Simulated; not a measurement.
## Single-point calculation of WHS2 (part 1 of 3)

WHS2 (slab, 4 atoms in the cell), computed with DFT PBE+D3(BJ), scalar-relativistic, plane waves, PAW, PAW set soft_1, spin-polarised.

The structure derives from an entry of the Crystallography Open Database. Figures and captions count atoms from 1; the log counts them from 0 in places.

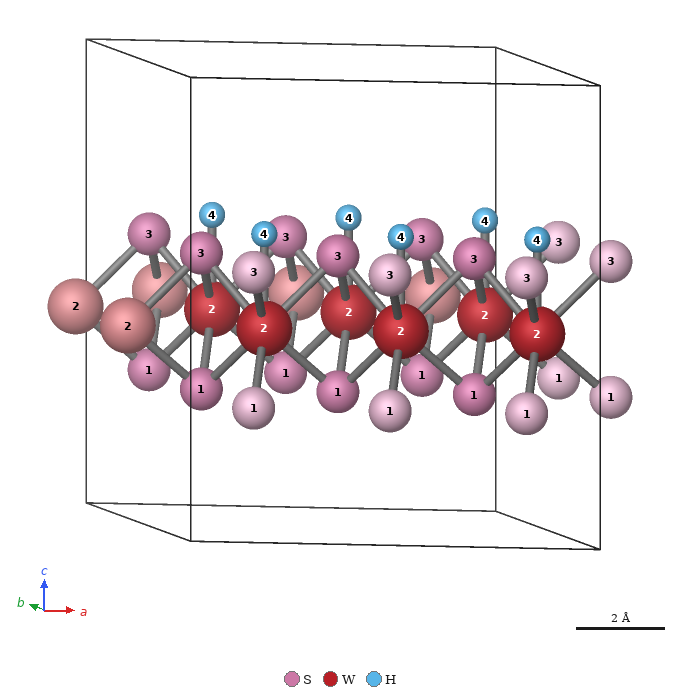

*The input geometry (ball-and-stick view of the 3 × 2 repeat of the cell, with the vacuum cut short, seen slightly off an axis; neighbours outside the cell are drawn fainter; atoms are numbered from 1 in the order of the input).*

**Input file**
```yaml
crystal:
  lattice:
    - [3.1595457183, 0.0, 0.0]
    - [-1.5797728592, 2.7362468565, 0.0]
    - [0.0, 0.0, 20.1521286713]
  atoms:
    - { symbol: S, position: [0.3333333333, 0.6666666667, 0.1984901975] }
    - { symbol: W, position: [0.6666666667, 0.3333333333, 0.2766985241] }
    - { symbol: S, position: [0.3333333333, 0.6666666667, 0.3549068581] }
    - { symbol: H, position: [0.6666666667, 0.3333333333, 0.3851766132], spin: 1.0 }
basis:
  ecutwfc: 420
kpoints:
  mp_grid: { grid: [9, 9, 1] }
hamiltonian:
  xc: pbe
  pseudopotentials: { kind: paw, paw: { folder: soft_1 } }
  dispersion: d3bj
scf:
  occupations: { method: gaussian, width: 0.05 }
output:
  forces: true
  eigenvalues: true
  populations: true
  write_density: true
  write_potential: true
  elf: true
  volumetric_format: npy
magnetization:
  spin_polarized: true
efield:
  axis: 3
  dipole_correction: true
  ramp_width: 0.04
```

Run as:
```bash
dft run input.yaml --threads 1 --pin off --max-ram 3072MiB --backend cpu --events-out ev --progress --plain --runs-dir out
```

**The program's output**
```
Engine: dft, aarch64-unknown-linux-gnu
Pseudopotentials: kind: paw
Pseudopotential: S, paw, valence charge 6, recommended cutoff 420 eV (normal), [file]
Pseudopotential: W, paw, valence charge 14, recommended cutoff 420 eV (normal), [file]
Pseudopotential: H, paw, valence charge 1, recommended cutoff 420 eV (normal), [file]
Functional definition: PBE
  parameter kappa = 0.804
  parameter beta = 0.06672455060314922
  exchange = pbe_x(kappa = kappa, mu = beta*pi^2/3)
  correlation = pbe_c(beta = beta)
Crystal: 4 atoms, lattice volume = 174.221 Å³
Basis set: ecut = 420 eV, 3367 PW (Γ), exchange–correlation on 48×48×270 points (8 copies of the dense FFT grid, shifted against one another)
Bands: 18, of which v1, the nominal top of the filled ones, is band 14 counted from 1 (13 counted from 0)
Symmetry: 6 space group operations
k-points: 12 of 81 (time reversal used)
Non-local potential: S, projectors of the file, l = 0: 2, l = 1: 2, l = 2: 1
Non-local potential: W, projectors of the file, l = 0: 3, l = 1: 2, l = 2: 2, l = 3: 1
Non-local potential: H, projectors of the file, l = 0: 2, l = 1: 1
PAW form: soft (Blöchl's): semilocal exchange-correlation on the pseudo side does not see the compensation charge
PAW one-centre angular grid: S, 110 points (default); XC on 64 Gauss nodes
PAW one-centre angular grid: W, 590 points (default); XC on 64 Gauss nodes
PAW one-centre angular grid: H, 110 points (default); XC on 64 Gauss nodes
Initial density: superposition of atomic densities (neutral atoms: chi_scale 0, normalization atom)
Starting moments: Σ|m| = 1 μB on 1 of 4 sites
Initial wavefunctions: pseudopotential atomic-orbital guess
Functional: x = pbe(κ = 0.804, μ = 0.2195149727645171), c = pbe(β = 0.06672455060314922)
```

The PBE+D3(BJ) single point behind this (4 atoms in its input) needed 26 s on one thread of Arm Neoverse V2, with a peak memory of 0.39 GiB. The host was shared, so the time is rough. The program was a development build.
